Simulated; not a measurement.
**Single-point calculation, with input and output: Cu4SeO**

The run: single-point calculation of Cu4SeO (12 atoms in the cell). Method and program: DFT PBE+U, scalar-relativistic, plane waves, PAW, Ueff = 4 eV on Cu d, no spin polarisation.

The structure derives from an entry of the Crystallography Open Database. It belongs to a series of runs on one base structure; here: band edges sought over the zone.

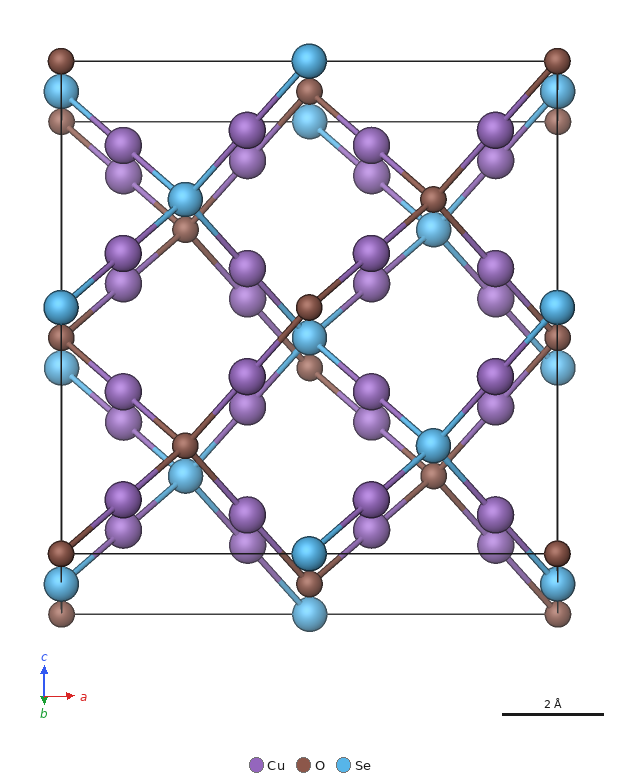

The structure (ball-and-stick view of the cell 4 times as large as that of the calculation, set on its symmetry axes, seen at an oblique angle). An atom can appear more than once, as a periodic image.

The input:
```yaml
crystal:
  lattice:
    - [-4.9240927215, 4.9240927215, 0.0]
    - [0.0, 4.9240927215, -4.9240927215]
    - [-4.9240927215, 0.0, -4.9240927215]
  atoms:
    - { symbol: Cu, position: [0.625, 0.625, 0.125] }
    - { symbol: Cu, position: [0.125, 0.125, 0.625] }
    - { symbol: Cu, position: [0.125, 0.625, 0.625] }
    - { symbol: Cu, position: [0.625, 0.125, 0.125] }
    - { symbol: Cu, position: [0.625, 0.125, 0.625] }
    - { symbol: Cu, position: [0.125, 0.625, 0.125] }
    - { symbol: Cu, position: [0.625, 0.625, 0.625] }
    - { symbol: Cu, position: [0.125, 0.125, 0.125] }
    - { symbol: O, position: [0.0, 0.0, 0.0] }
    - { symbol: Se, position: [0.5, 0.5, 0.5] }
    - { symbol: Se, position: [0.75, 0.75, 0.75] }
    - { symbol: O, position: [0.25, 0.25, 0.25] }
basis:
  ecutwfc: 420
kpoints:
  mp_grid: { grid: [6, 6, 6] }
  band_path: { path: [VBM, CBM], npoints: 2 }
hamiltonian:
  xc: pbe
  hubbard: { sites: [{ species: Cu, l: d, u_eff: 4.0 }] }
scf:
  occupations: { method: gaussian, width: 0.02 }
output:
  forces: true
  stress: true
  eigenvalues: true
checkpoint:
  read: start.run
  write: ck
  compress: false
  write_wavefunctions: false
  write_every: 100000
```

Machine: 2 threads of Arm Neoverse V1, 24 GiB of memory available, shared host.

Command:
```bash
dft run input.yaml --threads 2 --pin off --max-ram 5120MiB --backend cpu --events-out ev --progress --plain --runs-dir out
```

The program's output:
```
Cu: projections on atomic orbitals take those of the free atom [Ne] 3s2 3p6 3d10 4s1, of charge +0.00 (hamiltonian.pseudopotentials.projection_atoms); the dataset's partial waves leave at most 2.0e-6 of an orbital's norm unspanned inside its sphere
O: projections on atomic orbitals take those of the free atom [He] 2s2 2p4, of charge +0.00 (hamiltonian.pseudopotentials.projection_atoms); the dataset's partial waves leave at most 1.9e-8 of an orbital's norm unspanned inside its sphere
Se: projections on atomic orbitals take those of the free atom [Ar] 3d10 4s2 4p4, of charge +0.00 (hamiltonian.pseudopotentials.projection_atoms); the dataset's partial waves leave at most 2.3e-6 of an orbital's norm unspanned inside its sphere
Engine: dft, aarch64-unknown-linux-gnu
Pseudopotentials: kind: paw
Pseudopotential: Cu, paw, valence charge 19, recommended cutoff 420 eV (normal), Cu.paw
Pseudopotential: O, paw, valence charge 6, recommended cutoff 420 eV (normal), O.paw
Pseudopotential: Se, paw, valence charge 16, recommended cutoff 420 eV (normal), Se.paw
Functional definition: PBE
  parameter kappa = 0.804
  parameter beta = 0.06672455060314922
  exchange = pbe_x(kappa = kappa, mu = beta*pi^2/3)
  correlation = pbe_c(beta = beta)
Crystal: 12 atoms, lattice volume = 238.786 Å³
Basis set: ecut = 420 eV, 4645 PW (Γ), exchange–correlation on 96×96×96 points (8 copies of the dense FFT grid, shifted against one another)
Bands: 118, of which v1, the nominal top of the filled ones, is band 98 counted from 1 (97 counted from 0)
Symmetry: 48 space group operations
Space group: Fd-3m (ITA 227), of the structure as read, at distance tolerance 6.2e-5 Å
k-points: 16 of 216
Non-local potential: Cu, projectors of the file, l = 0: 3, l = 1: 2, l = 2: 3, l = 3: 1
Non-local potential: O, projectors of the file, l = 0: 2, l = 1: 2, l = 2: 1
Non-local potential: Se, projectors of the file, l = 0: 2, l = 1: 2, l = 2: 3, l = 3: 1
PAW form: soft (Blöchl's): semilocal exchange-correlation on the pseudo side does not see the compensation charge
PAW one-centre angular grid: Cu, 590 points (default); XC on 64 Gauss nodes
PAW one-centre angular grid: O, 110 points (default); XC on 64 Gauss nodes
PAW one-centre angular grid: Se, 590 points (default); XC on 64 Gauss nodes
Initial density: read from a saved state, or passed on in memory by an earlier SCF of this step, an earlier step, the calling program or the single point that the run made first
Stability of the state it starts from, as read at its close in the unpolarized treatment: not read negative (Ritz values of 1 − χ₀K, real part plus size of imaginary part, from 0.69 to 1.0, by its mixing steps under the symmetry group of the SCF that read it)
Initial wavefunctions: pseudopotential atomic-orbital guess
Functional: x = pbe(κ = 0.804, μ = 0.2195149727645171), c = pbe(β = 0.06672455060314922)
iter 1 solved again at ethr=1.28e-7 eV; its pass at ethr=3.10e-3 eV (dr2=2.51e-4 eV) is discarded
SCF iter   1: F=—  HF=-65064.439929 eV  |F-HF|=—  |Δ(HF+E_count)|=         —  Δρ=9.14e-7  dr2=1.42e-9  ethr=1.28e-7  ⟨swp⟩=3.7  Hψ=12269  notcnv=0
eigensolver tolerance schedule: the retry pair's looser diagonalisation over-reported the residual by 176547.39 of it (diagonalisation noise at an unbounded share of the residual, at the tolerance the schedule requests for it); recorded, not acted on — ethr = c·dr2/N_el stays at c = 1.0e-1
preconditioner: auto → Resta (q_TF=auto, 2.640 Å⁻¹)  ε∞=8.3  [insulator: Δε(μ)=0.940 eV  Ē_g=9.407 eV  σ=0.020 eV  W_gap=1.00  n_scr=64 (ndim 8)  ℏωp=25.4 eV  f_vac=0.159  D(μ)=0.00/eV (n_scr^D=0)  ε∞_Penn≈8.3]
SCF iter   2: F=—  HF=-65064.439757 eV  |F-HF|=—  |Δ(HF+E_count)|=   1.72e-4  Δρ=7.61e-7  dr2=1.01e-9  ethr=1.00e-12  ⟨swp⟩=8.2  Hψ=8736  notcnv=0
SCF iter   3: F=-65064.439757 eV  HF=-65064.439757 eV  |F-HF|=4.37e-11  |Δ(HF+E_count)|=  3.42e-10  Δρ=2.18e-7  dr2=9.66e-11  ethr=1.00e-12  ⟨swp⟩=2.8  Hψ=4901  notcnv=0
SCF 1 converged in 3 iterations: F = -65064.439757 eV  dr2 = 9.66e-11
  greatest PAW one-centre occupation: 1.000 electrons in one spin orbital (limit 2), on the Cu atom at site 3 (counted from 0), in its partial waves of l = 0
NSCF: frozen V_eff on 16 k-points
NSCF: frozen V_eff on 16 k-points
NSCF: frozen V_eff on 5 k-points
NSCF: frozen V_eff on 2 k-points
NSCF: frozen V_eff on 2 k-points
NSCF: frozen V_eff on 2 k-points
NSCF: frozen V_eff on 2 k-points
NSCF: frozen V_eff on 3 k-points
SCF converged after 3 iterations
Free energy (F): -65064.439757 eV
Harris-Foulkes:  -65064.439757 eV  (|F-HF|=4.37e-11)
Internal energy: -65064.439757 eV  (E = F + TS)
E sigma→0 (E₀):  -65064.439757 eV
Fermi energy:    6.674005 eV
--- Per-component energies (eV) ---
  E_band       = -5105.594736
  E_kinetic    = 2983.427796
  E_local      = -49521.852773  (includes V_loc(G=0)·N_el)
  E_nonlocal   = 2132.530805
  E_hartree    = 22076.143013
  E_xc         = -1050.234701
  E_vxc        = -1278.657056  (∫ρ·V_xc dr)
  E_hubbard    = 2.369221  (on-site DFT+U / exact-exchange correction)
  E_vhub       = -152.762980  (the Hubbard potential's part of the band-sum identity)
  E_paw        = -17534.738284  (= ΣΔE_a)
  E_vpaw       = -3420.573303  (= ΣTr[D̂ρ^β])
  E_aug_tail   = 0.005705  (compensation charges beyond the density's cutoff)
  E_ewald      = -24152.090539
  E_smearing   = -0.000000  (= −TS)
  E_closure    = 0.000000  (closes the sum)
  Σ components = -65064.439757   (vs F -65064.439757, Δ=0.00e0)
--- Forces (eV/Å), atoms counted from 1 ---
  atom   1  Cu    -0.00000000    -0.00000000    -0.00000000
  atom   2  Cu    -0.00000000    -0.00000000     0.00000000
  atom   3  Cu    -0.00000000    -0.00000000    -0.00000000
  atom   4  Cu    -0.00000000    -0.00000000     0.00000000
  atom   5  Cu    -0.00000000    -0.00000000    -0.00000000
  atom   6  Cu    -0.00000000    -0.00000000     0.00000000
  atom   7  Cu    -0.00000000    -0.00000000     0.00000000
  atom   8  Cu    -0.00000000     0.00000000     0.00000000
  atom   9  O      0.00000000     0.00000000    -0.00000000
  atom  10  Se     0.00000000     0.00000000    -0.00000000
  atom  11  Se    -0.00000000     0.00000000     0.00000000
  atom  12  O      0.00000000     0.00000000    -0.00000000
  max |Σ_I F_I| component: 5.78e-18 eV/Å
--- Stress (GPa, compression-positive) ---
        0.101414       0.000000      -0.000000
        0.000000       0.101414       0.000000
        0.000000      -0.000000       0.101414
  P = ⅓ Tr σ = 0.1014 GPa (1.014 kbar)
--- Band table (eV; the first three rows and the last of 16) ---
  k-point 0: bands = ["-104.6122", "-104.6121", "-104.6121", "-104.6121", "-103.2644", "-103.2644", "-103.2644", "-103.2643", "-62.2281", "-62.2261", "-62.2261", "-62.2261", "-61.9242", "-61.9242", "-61.9241", "-61.9241", "-61.9241", "-61.9236", "-61.9236", "-61.9236", "-60.7068", "-60.7068", "-60.7067", "-60.7067", "-60.7067", "-60.7063", "-60.7063", "-60.7063", "-60.6414", "-60.6398", "-60.6398", "-60.6398", "-40.9787", "-40.9787", "-40.9787", "-40.9749", "-40.9749", "-40.9749", "-40.9622", "-40.9622", "-40.9614", "-40.9614", "-10.2119", "-9.9647", "-7.5963", "-6.5730", "0.3819", "0.3819", "0.3819", "2.3980", "2.3980", "2.3980", "2.6528", "2.6528", "2.7907", "2.7907", "2.7907", "3.0289", "3.1896", "3.1896", "3.1896", "3.2116", "3.2116", "3.2116", "3.2605", "3.2605", "3.2605", "3.3364", "3.3364", "3.4349", "3.4349", "3.4349", "4.1543", "4.1543", "4.1543", "4.3246", "4.3246", "4.3366", "4.3366", "4.3366", "4.5473", "4.5473", "4.5473", "4.5725", "4.5725", "4.5909", "4.5909", "4.5909", "4.7567", "4.7567", "4.7567", "5.1739", "5.3726", "5.3726", "5.3726", "6.2036", "6.2036", "6.2036", "7.1440", "8.5536", "8.5536", "10.2979", "10.2979", "10.2979", "11.0710", "11.0710", "11.0710", "13.0112", "13.6313", "13.9882", "13.9882", "13.9882", "14.4007", "14.4007", "14.4007", "16.5988", "16.5988", "16.6637"]
  k-point 1: bands = ["-104.6122", "-104.6121", "-104.6121", "-104.6121", "-103.2644", "-103.2644", "-103.2644", "-103.2643", "-62.2280", "-62.2263", "-62.2261", "-62.2261", "-61.9242", "-61.9242", "-61.9241", "-61.9241", "-61.9241", "-61.9236", "-61.9236", "-61.9236", "-60.7068", "-60.7068", "-60.7067", "-60.7067", "-60.7067", "-60.7063", "-60.7063", "-60.7063", "-60.6413", "-60.6399", "-60.6398", "-60.6398", "-40.9787", "-40.9787", "-40.9785", "-40.9751", "-40.9749", "-40.9749", "-40.9622", "-40.9622", "-40.9615", "-40.9615", "-10.2003", "-9.9778", "-7.5542", "-6.6351", "0.4091", "0.4091", "0.5142", "2.3915", "2.4065", "2.4065", "2.5646", "2.5646", "2.5881", "2.7453", "2.7453", "2.9871", "2.9871", "3.0424", "3.1903", "3.1948", "3.2214", "3.2214", "3.3174", "3.3174", "3.3652", "3.4028", "3.4028", "3.4386", "3.6330", "3.6330", "4.0143", "4.1372", "4.1372", "4.1823", "4.1823", "4.1855", "4.3902", "4.3902", "4.5360", "4.5360", "4.5383", "4.5771", "4.5771", "4.6434", "4.6434", "4.7567", "4.7711", "4.8734", "4.8734", "5.2183", "5.3155", "5.3155", "5.4181", "6.0603", "6.0603", "6.1736", "7.4515", "8.8529", "8.8529", "9.9244", "10.3381", "10.3381", "10.7123", "11.1615", "11.1615", "13.1488", "13.1488", "13.3580", "13.8860", "14.1582", "14.4457", "14.4457", "14.5473", "15.8208", "16.2337", "16.2337"]
  k-point 2: bands = ["-104.6121", "-104.6121", "-104.6120", "-104.6120", "-103.2643", "-103.2643", "-103.2643", "-103.2642", "-62.2278", "-62.2265", "-62.2261", "-62.2261", "-61.9242", "-61.9242", "-61.9241", "-61.9240", "-61.9240", "-61.9237", "-61.9237", "-61.9236", "-60.7068", "-60.7068", "-60.7067", "-60.7066", "-60.7066", "-60.7064", "-60.7064", "-60.7063", "-60.6412", "-60.6401", "-60.6398", "-60.6398", "-40.9786", "-40.9786", "-40.9779", "-40.9757", "-40.9750", "-40.9750", "-40.9621", "-40.9621", "-40.9616", "-40.9616", "-10.1717", "-10.0090", "-7.4489", "-6.7794", "0.4689", "0.4689", "0.8716", "1.9512", "2.2431", "2.2431", "2.5353", "2.5353", "2.6802", "2.7329", "2.7329", "2.9394", "2.9394", "3.0568", "3.1780", "3.1916", "3.2352", "3.2352", "3.3041", "3.3041", "3.3768", "3.3768", "3.4462", "3.4688", "3.6272", "3.7618", "3.7618", "4.1374", "4.1374", "4.2357", "4.2357", "4.2724", "4.4191", "4.4191", "4.4867", "4.4867", "4.5201", "4.5971", "4.5971", "4.6689", "4.6689", "4.7566", "4.8480", "5.0328", "5.0328", "5.1008", "5.2043", "5.2043", "5.7004", "5.8806", "5.8806", "6.0923", "8.1000", "9.3964", "9.3964", "9.5011", "10.2937", "10.4033", "10.4033", "11.4771", "11.4771", "12.1750", "12.2244", "12.2244", "13.9919", "13.9919", "14.6799", "14.9581", "15.2229", "15.5543", "15.5543", "16.1570"]
  k-point 15: bands = ["-104.6121", "-104.6121", "-104.6120", "-104.6120", "-103.2642", "-103.2642", "-103.2642", "-103.2642", "-62.2272", "-62.2272", "-62.2261", "-62.2261", "-61.9241", "-61.9241", "-61.9240", "-61.9240", "-61.9239", "-61.9239", "-61.9238", "-61.9238", "-60.7068", "-60.7068", "-60.7066", "-60.7066", "-60.7065", "-60.7065", "-60.7064", "-60.7064", "-60.6407", "-60.6407", "-60.6398", "-60.6398", "-40.9785", "-40.9785", "-40.9768", "-40.9768", "-40.9751", "-40.9751", "-40.9618", "-40.9618", "-40.9618", "-40.9618", "-10.0918", "-10.0918", "-7.1359", "-7.1359", "0.6199", "0.6199", "1.4633", "1.4633", "1.8210", "1.8210", "2.6300", "2.6300", "2.8444", "2.8444", "2.9312", "2.9312", "3.0567", "3.0567", "3.1552", "3.1552", "3.1920", "3.1920", "3.2332", "3.2332", "3.3386", "3.3386", "3.3761", "3.3761", "3.4992", "3.4992", "4.0155", "4.0155", "4.2368", "4.2368", "4.3504", "4.3504", "4.3566", "4.3566", "4.4368", "4.4368", "4.5063", "4.5063", "4.5930", "4.5930", "4.6416", "4.6416", "4.8359", "4.8359", "5.2224", "5.2224", "5.5501", "5.5501", "5.8505", "5.8505", "5.9461", "5.9461", "8.5230", "8.5230", "9.8944", "9.8944", "10.4160", "10.4160", "11.2330", "11.2330", "11.6481", "11.6481", "12.7964", "12.7964", "12.9662", "12.9662", "13.4415", "13.4415", "14.7847", "14.7847", "16.1124", "16.1124"]
Occupation matrices written to [file]
```

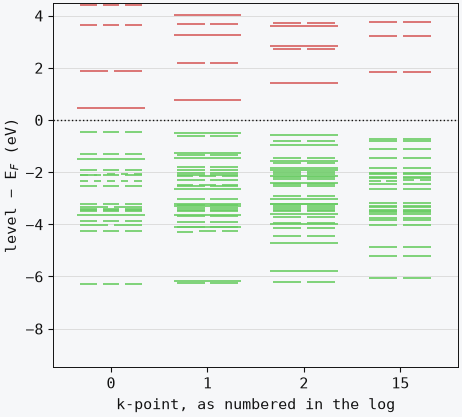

Kohn–Sham levels near the Fermi level (dotted) at the few k-points that the log prints; levels within 0.02 eV of each other stand side by side. Among these points the highest filled and lowest empty levels are 0.94 eV apart, which is the gap on the mesh.

Summary:

```tsv
quantity	value
outcome	converged
space group (tolerance 0.01 Å)	Fd-3m (227)
electrons treated	196
free energy	−65064.4398 eV
Fermi energy	6.674 eV
gap on the k-point mesh	0.94 eV
gap on the band path	0.94 eV
pressure	0.10 GPa
largest force (length of the vector)	under 0.001 eV/Å
wall time	39 s (CPU time 77 s)
peak memory	0.97 GiB
```
